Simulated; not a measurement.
**Geometry relaxation of Be$_{24}$N (part 1 of 2)**

- system: Be$_{24}$N (slab, 25 atoms in the cell)
- method: DFT LDA, scalar-relativistic, plane waves, PAW, no spin polarisation

The structure derives from an entry of the Crystallography Open Database. The input holds or restrains some coordinates. Forces given for the steps count only the free coordinates.

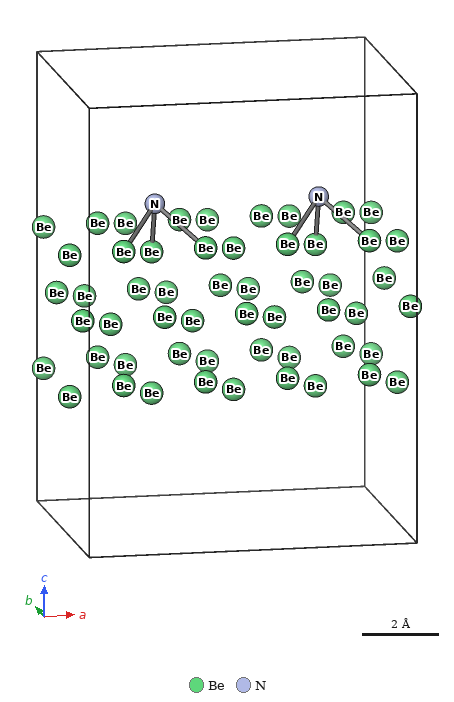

*The starting structure (ball-and-stick view of the 2 × 1 repeat of the cell, with the vacuum cut short, seen slightly off an axis). An atom can appear more than once, as a periodic image.*

## Input file
```yaml
crystal:
  lattice:
    - [4.4524297775, 0.0, 0.0]
    - [0.0, 7.0331519566, 0.0]
    - [0.0, 0.0, 19.7998741761]
  atoms:
    - { symbol: Be, position: [0.0, 0.375, 0.2020214858] }
    - { symbol: Be, position: [0.0, 0.875, 0.2020214858] }
    - { symbol: Be, position: [0.5, 0.375, 0.2020214858] }
    - { symbol: Be, position: [0.5, 0.875, 0.2020214858] }
    - { symbol: Be, position: [0.25, 0.125, 0.2344789084] }
    - { symbol: Be, position: [0.25, 0.625, 0.2344789084] }
    - { symbol: Be, position: [0.75, 0.125, 0.2344789084] }
    - { symbol: Be, position: [0.75, 0.625, 0.2344789084] }
    - { symbol: Be, position: [0.25, 0.375, 0.2993937535] }
    - { symbol: Be, position: [0.25, 0.875, 0.2993937535] }
    - { symbol: Be, position: [0.75, 0.375, 0.2993937535] }
    - { symbol: Be, position: [0.75, 0.875, 0.2993937535] }
    - { symbol: Be, position: [0.0, 0.125, 0.3261495638] }
    - { symbol: Be, position: [0.0, 0.625, 0.3261495638] }
    - { symbol: Be, position: [0.5, 0.125, 0.3261495638] }
    - { symbol: Be, position: [0.5, 0.625, 0.3261495638] }
    - { symbol: Be, position: [0.0, 0.375, 0.3969669031] }
    - { symbol: Be, position: [0.0, 0.875, 0.3969669031] }
    - { symbol: Be, position: [0.5, 0.375, 0.3969669031] }
    - { symbol: Be, position: [0.5, 0.875, 0.3969669031] }
    - { symbol: Be, position: [0.25, 0.125, 0.4191882283] }
    - { symbol: Be, position: [0.25, 0.625, 0.4191882283] }
    - { symbol: Be, position: [0.75, 0.125, 0.4191882283] }
    - { symbol: Be, position: [0.75, 0.625, 0.4191882283] }
    - { symbol: "N", position: [0.5, 0.3125, 0.4679193667] }
basis:
  ecutwfc: 420
kpoints:
  mp_grid: { grid: [6, 4, 1] }
hamiltonian:
  xc: lda
scf:
  occupations: { method: gaussian, width: 0.1 }
output:
  forces: true
  eigenvalues: true
relax:
  adjacent_minimum: "off"
  f_tol: 0.025
  max_steps: 16
  constraints:
    - { sites: [0, 1, 2, 3, 4, 5, 6, 7, 8, 9, 10, 11, 12, 13, 14, 15, 16, 17, 18, 19, 20, 21, 22, 23] }
    - { sites: [24], fix: xy }
efield:
  axis: 3
  dipole_correction: true
  ramp_width: 0.04
```

Command:
```bash
dft run input.yaml --threads 4 --pin off --max-ram 12288MiB --backend cpu --events-out ev --progress --plain --runs-dir out
```

## Log
```
Engine: dft, aarch64-unknown-linux-gnu
Pseudopotentials: kind: paw
Pseudopotential: Be, paw, valence charge 2, recommended cutoff 420 eV (normal), Be.paw
Pseudopotential: N, paw, valence charge 5, recommended cutoff 420 eV (normal), N.paw
Functional definition: SPW92
  exchange = slater_x
  correlation = pw_c
Crystal: 25 atoms, lattice volume = 620.025 Å³
Basis set: ecut = 420 eV, 12079 PW (Γ)
Bands: 52, of which v1, the nominal top of the filled ones, is band 27 counted from 1 (26 counted from 0)
Symmetry: 2 space group operations
Space group: Pm (ITA 6), of the structure as read, at distance tolerance 8.5e-5 Å
k-points: 12 of 24 (time reversal used)
Non-local potential: Be, projectors of the file, l = 0: 2, l = 1: 2, l = 2: 1
Non-local potential: N, projectors of the file, l = 0: 2, l = 1: 2, l = 2: 1
PAW form: soft (Blöchl's): semilocal exchange-correlation on the pseudo side does not see the compensation charge
PAW frozen core: Be, regenerated for the run's functional, and the local potential with it (the file was generated under x = pbe(κ = 0.804, μ = 0.2195149727645171), c = pbe(β = 0.06672455060314922))
PAW frozen core: N, regenerated for the run's functional, and the local potential with it (the file was generated under x = pbe(κ = 0.804, μ = 0.2195149727645171), c = pbe(β = 0.06672455060314922))
PAW one-centre angular grid: Be, 110 points (default); XC on 64 Gauss nodes
PAW one-centre angular grid: N, 110 points (default); XC on 64 Gauss nodes
Initial density: superposition of atomic densities (neutral atoms: chi_scale 0, normalization atom), corrected by the library's trained network
Initial wavefunctions: pseudopotential atomic-orbital guess
Functional: x = slater, c = lda
SCF iter   1: F=—  HF=-2481.865424 eV  |F-HF|=—  |Δ(HF+E_count)|=         —  Δρ=4.26e-3  dr2=1.04e0  ethr=1.77e-3  p=-0.096 e·Å  D=-2.80e-2 V/Å  ΔV_dip=0.55 eV  dr2_dipole=3.88e-1  V_vac-E_F(+/−)=4.96/4.40 eV  ⟨swp⟩=12.7  Hψ=5539  notcnv=0  defer=119
efield: sawtooth ramp at fractional position 0.8150 (placed from the atoms, in the widest stretch of the axis that holds none; the zero of the levels goes with the place), width 0.0400; the density the first Hamiltonian is built on has a dipole p = -0.096 e·Å; the dipole correction subtracts the counter field D = -2.80e-2 V/Å, which shifts the + side's vacuum level by +0.55 eV against the − side's; the planar-averaged density in the ramp window peaks in size at 2.9e-5 e/Å³
preconditioner: auto → LDOS  [metal: Δε(μ)=0.046 eV  Ē_g=8.562 eV  σ=0.100 eV  W_gap=0.26  n_scr=64 (ndim 8)  ℏωp=10.9 eV  f_vac=0.572  D(μ)=3.66/eV (n_scr^D=12)  β→1.0]
SCF iter   2: F=—  HF=-2481.806563 eV  |F-HF|=—  |Δ(HF+E_count)|=   5.89e-2  Δρ=2.44e-3  dr2=3.82e-1  ethr=1.77e-3  p=-0.263 e·Å  D=-7.68e-2 V/Å  ΔV_dip=1.52 eV  dr2_dipole=1.16e-1  V_vac-E_F(+/−)=6.03/4.51 eV  ⟨swp⟩=2.4  Hψ=1018  notcnv=0  defer=204
SCF iter   3: F=—  HF=-2481.771734 eV  |F-HF|=—  |Δ(HF+E_count)|=   3.48e-2  Δρ=4.95e-4  dr2=1.35e-2  ethr=7.21e-4  p=-0.220 e·Å  D=-6.41e-2 V/Å  ΔV_dip=1.27 eV  dr2_dipole=3.49e-3  V_vac-E_F(+/−)=5.80/4.53 eV  ⟨swp⟩=2.4  Hψ=655  notcnv=0  defer=207
SCF iter   4: F=—  HF=-2481.770695 eV  |F-HF|=—  |Δ(HF+E_count)|=   1.04e-3  Δρ=1.38e-4  dr2=3.60e-4  ethr=2.56e-5  p=-0.230 e·Å  D=-6.70e-2 V/Å  ΔV_dip=1.33 eV  dr2_dipole=1.91e-5  V_vac-E_F(+/−)=5.87/4.54 eV  ⟨swp⟩=2.2  Hψ=917  notcnv=0  defer=203
SCF iter   5: F=—  HF=-2481.770708 eV  |F-HF|=—  |Δ(HF+E_count)|=   1.30e-5  Δρ=4.24e-5  dr2=2.71e-5  ethr=6.80e-7  p=-0.231 e·Å  D=-6.74e-2 V/Å  ΔV_dip=1.33 eV  dr2_dipole=8.12e-7  V_vac-E_F(+/−)=5.89/4.55 eV  ⟨swp⟩=2.7  Hψ=777  notcnv=0  defer=203
SCF iter   6: F=-2481.770715 eV  HF=-2481.770717 eV  |F-HF|=1.61e-6  |Δ(HF+E_count)|=   8.92e-6  Δρ=1.54e-5  dr2=4.58e-6  ethr=2.95e-8  p=-0.231 e·Å  D=-6.75e-2 V/Å  ΔV_dip=1.34 eV  dr2_dipole=1.61e-7  V_vac-E_F(+/−)=5.89/4.55 eV  ⟨swp⟩=26.3  Hψ=5627  notcnv=0
SCF 1 converged in 6 iterations: F = -2481.770715 eV  dr2 = 4.58e-6
  greatest PAW one-centre occupation: 0.822 electrons in one spin orbital (limit 2), on the N atom at site 24 (counted from 0), in its partial waves of l = 0
relax step   1: F+E_penalty+E_count = -2481.77071519 eV  Δ(F+E_penalty+E_count) = +0.000e0 eV  max|allowed force component| = 1.610e-1 eV/Å  Δτ_max = 0.0000 Å  (6 SCF iters, dr2 threshold 1.56e-5 eV, accepted)
Initial density: handed on by an earlier stage of this run
Initial wavefunctions: those handed on with the density
iter 1 solved again at ethr=7.09e-7 eV; its pass at ethr=3.10e-3 eV (dr2=3.76e-4 eV) is discarded
SCF iter   1: F=—  HF=-2481.771134 eV  |F-HF|=—  |Δ(HF+E_count)|=         —  Δρ=2.14e-4  dr2=3.74e-4  ethr=7.09e-7  p=-0.231 e·Å  D=-6.75e-2 V/Å  ΔV_dip=1.34 eV  dr2_dipole=2.80e-5  V_vac-E_F(+/−)=5.89/4.55 eV  ⟨swp⟩=2.0  Hψ=1779  notcnv=0
efield: sawtooth ramp at fractional position 0.8150 (handed on by an earlier solve), width 0.0400; the density the first Hamiltonian is built on has a dipole p = -0.231 e·Å; the dipole correction subtracts the counter field D = -6.75e-2 V/Å, which shifts the + side's vacuum level by +1.34 eV against the − side's; the planar-averaged density in the ramp window peaks in size at 2.0e-7 e/Å³
preconditioner: auto → LDOS  [metal: Δε(μ)=0.118 eV  Ē_g=8.609 eV  σ=0.100 eV  W_gap=0.48  n_scr=64 (ndim 8)  ℏωp=10.9 eV  f_vac=0.562  D(μ)=3.57/eV (n_scr^D=12)  β→1.0]
SCF iter   2: F=—  HF=-2481.771071 eV  |F-HF|=—  |Δ(HF+E_count)|=   6.32e-5  Δρ=8.58e-5  dr2=6.41e-5  ethr=7.05e-7  p=-0.232 e·Å  D=-6.76e-2 V/Å  ΔV_dip=1.34 eV  dr2_dipole=9.74e-7  V_vac-E_F(+/−)=5.89/4.56 eV  ⟨swp⟩=2.0  Hψ=730  notcnv=0
SCF iter   3: F=—  HF=-2481.771085 eV  |F-HF|=—  |Δ(HF+E_count)|=   1.36e-5  Δρ=1.59e-5  dr2=4.26e-6  ethr=1.21e-7  p=-0.231 e·Å  D=-6.75e-2 V/Å  ΔV_dip=1.34 eV  dr2_dipole=2.61e-7  V_vac-E_F(+/−)=5.89/4.55 eV  ⟨swp⟩=2.0  Hψ=730  notcnv=0
SCF iter   4: F=-2481.771084 eV  HF=-2481.771084 eV  |F-HF|=3.18e-8  |Δ(HF+E_count)|=   5.81e-7  Δρ=3.07e-6  dr2=1.25e-7  ethr=3.06e-9  p=-0.232 e·Å  D=-6.76e-2 V/Å  ΔV_dip=1.34 eV  dr2_dipole=1.55e-8  V_vac-E_F(+/−)=5.89/4.55 eV  ⟨swp⟩=13.1  Hψ=3520  notcnv=0
SCF 2 converged in 4 iterations: F = -2481.771084 eV  dr2 = 1.25e-7
relax step   2: F+E_penalty+E_count = -2481.77108424 eV  Δ(F+E_penalty+E_count) = -3.690e-4 eV  max|allowed force component| = 7.820e-2 eV/Å  Δτ_max = 0.0031 Å  (4 SCF iters, dr2 threshold 1.62e-6 eV, accepted)
SCF iter   1: F=—  HF=-2481.771210 eV  |F-HF|=—  |Δ(HF+E_count)|=         —  Δρ=2.04e-4  dr2=3.47e-4  ethr=6.34e-6  p=-0.232 e·Å  D=-6.76e-2 V/Å  ΔV_dip=1.34 eV  dr2_dipole=3.09e-5  V_vac-E_F(+/−)=5.89/4.55 eV  ⟨swp⟩=2.0  Hψ=1116  notcnv=0
efield: sawtooth ramp at fractional position 0.8150 (handed on by an earlier solve), width 0.0400; the density the first Hamiltonian is built on has a dipole p = -0.232 e·Å; the dipole correction subtracts the counter field D = -6.76e-2 V/Å, which shifts the + side's vacuum level by +1.34 eV against the − side's; the planar-averaged density in the ramp window peaks in size at 1.4e-7 e/Å³
preconditioner: auto → LDOS  [metal: Δε(μ)=0.118 eV  Ē_g=8.608 eV  σ=0.100 eV  W_gap=0.48  n_scr=64 (ndim 8)  ℏωp=10.9 eV  f_vac=0.562  D(μ)=3.58/eV (n_scr^D=12)  β→1.0]
SCF iter   2: F=—  HF=-2481.771144 eV  |F-HF|=—  |Δ(HF+E_count)|=   6.54e-5  Δρ=7.81e-5  dr2=4.97e-5  ethr=6.55e-7  p=-0.232 e·Å  D=-6.77e-2 V/Å  ΔV_dip=1.34 eV  dr2_dipole=1.38e-6  V_vac-E_F(+/−)=5.90/4.56 eV  ⟨swp⟩=2.0  Hψ=1029  notcnv=0
SCF iter   3: F=—  HF=-2481.771199 eV  |F-HF|=—  |Δ(HF+E_count)|=   5.46e-5  Δρ=1.20e-5  dr2=1.72e-6  ethr=9.38e-8  p=-0.232 e·Å  D=-6.76e-2 V/Å  ΔV_dip=1.34 eV  dr2_dipole=1.23e-7  V_vac-E_F(+/−)=5.89/4.55 eV  ⟨swp⟩=2.0  Hψ=722  notcnv=0
SCF iter   4: F=—  HF=-2481.771199 eV  |F-HF|=—  |Δ(HF+E_count)|=   1.37e-7  Δρ=2.44e-6  dr2=1.28e-7  ethr=3.25e-9  p=-0.232 e·Å  D=-6.77e-2 V/Å  ΔV_dip=1.34 eV  dr2_dipole=3.37e-8  V_vac-E_F(+/−)=5.89/4.55 eV  ⟨swp⟩=3.0  Hψ=1006  notcnv=0
SCF iter   5: F=-2481.771199 eV  HF=-2481.771199 eV  |F-HF|=1.93e-9  |Δ(HF+E_count)|=   6.14e-8  Δρ=7.17e-7  dr2=4.15e-9  ethr=1.89e-10  p=-0.232 e·Å  D=-6.77e-2 V/Å  ΔV_dip=1.34 eV  dr2_dipole=9.69e-13  V_vac-E_F(+/−)=5.89/4.55 eV  ⟨swp⟩=11.1  Hψ=3040  notcnv=0
SCF 3 converged in 5 iterations: F = -2481.771199 eV  dr2 = 4.15e-9
  greatest PAW one-centre occupation: 0.823 electrons in one spin orbital (limit 2), on the N atom at site 24 (counted from 0), in its partial waves of l = 0
relax step   3: F+E_penalty+E_count = -2481.77119881 eV  Δ(F+E_penalty+E_count) = -1.146e-4 eV  max|allowed force component| = 6.953e-4 eV/Å  Δτ_max = 0.0029 Å  (5 SCF iters, accepted)
```

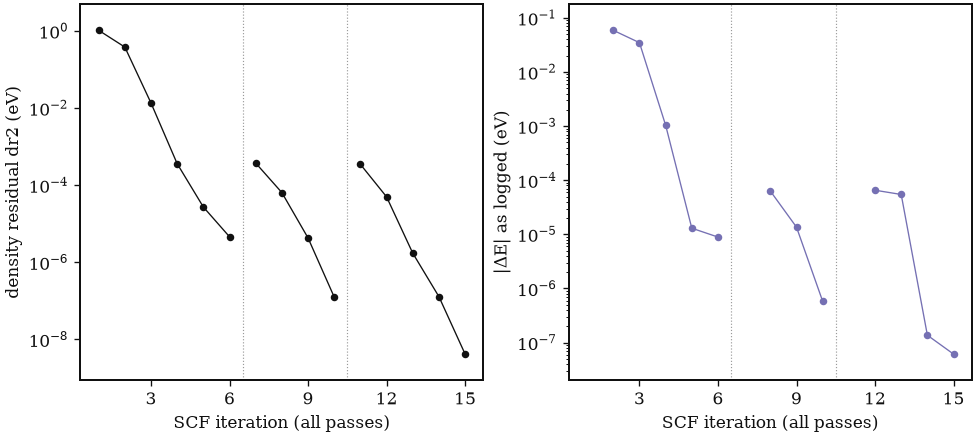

*Convergence of the self-consistent field: density residual dr2 and size of the energy change against the SCF iteration. The dotted lines part the SCF passes of the relaxation: geometry steps, rejected trials and re-solves on a re-selected basis.*

The passes take 6, 4 and 5 iterations.

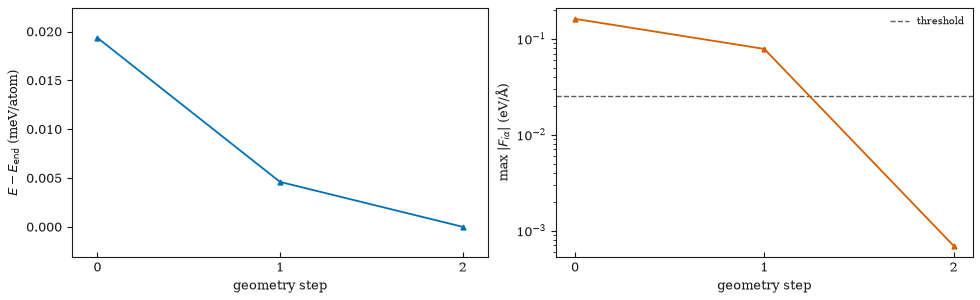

*Progress of the restrained relaxation, step by step (the first geometry is step 0 here and step 1 in the log).*

The atom that moves furthest is N25 (0.006 Å). Be stays in place. The cell doesn't change. Among the contacts that change: Be19–N25 1.472 → 1.478 Å. Over 2 geometry steps the energy falls by next to nothing (0.0 meV per atom). The largest force component goes from 0.16 to 0.00069 eV/Å. (Atoms are counted from 1 in the order of the input.)

```
SCF converged after 5 iterations
Free energy (F): -2481.771199 eV
Harris-Foulkes:  -2481.771199 eV  (|F-HF|=1.93e-9)
Internal energy: -2481.753305 eV  (E = F + TS)
E sigma→0 (E₀):  -2481.762252 eV
Entropy (-TS):   -0.017894 eV (-0.716 meV/atom)
Fermi energy:    -1.141656 eV
Dipole field:    D = -0.067668 V/Å  (p = -0.231863 e·Å, saw-weighted, corrected)
Work function:   Φ+ = 5.8946 eV   Φ− = 4.5548 eV
Levels:          The Fermi level and band energies are counted from a zero that moves with the ramp; work functions are not
--- Per-component energies (eV) ---
  E_band       = -304.492747
  E_kinetic    = 624.642383
  E_local      = -12848.980858  (includes V_loc(G=0)·N_el)
  E_nonlocal   = 166.484441
  E_hartree    = 6189.025695
  E_xc         = -523.148940
  E_vxc        = -566.493524  (∫ρ·V_xc dr)
  E_paw        = -1441.482922  (= ΣΔE_a)
  E_vpaw       = -57.694901  (= ΣTr[D̂ρ^β])
  E_aug_tail   = 0.000069  (compensation charges beyond the density's cutoff)
  E_efield     = 0.007845  (sawtooth field / dipole correction)
  E_vefield    = -0.502467  (∫n·V_field dr)
  E_ewald      = 5350.892045
  E_core_change = 0.806935  (= ΣΔE_core)
  E_smearing   = -0.017894  (= −TS)
  E_closure    = 0.000000  (closes the sum)
  Σ components = -2481.771199   (vs F -2481.771199, Δ=0.00e0)
```

Timing: the LDA relaxation behind this (25 atoms in its input) took 44 s of wall time on 4 threads of Arm Neoverse N1, with a peak memory of 1.1 GiB. The host was shared, and the program was a development build.
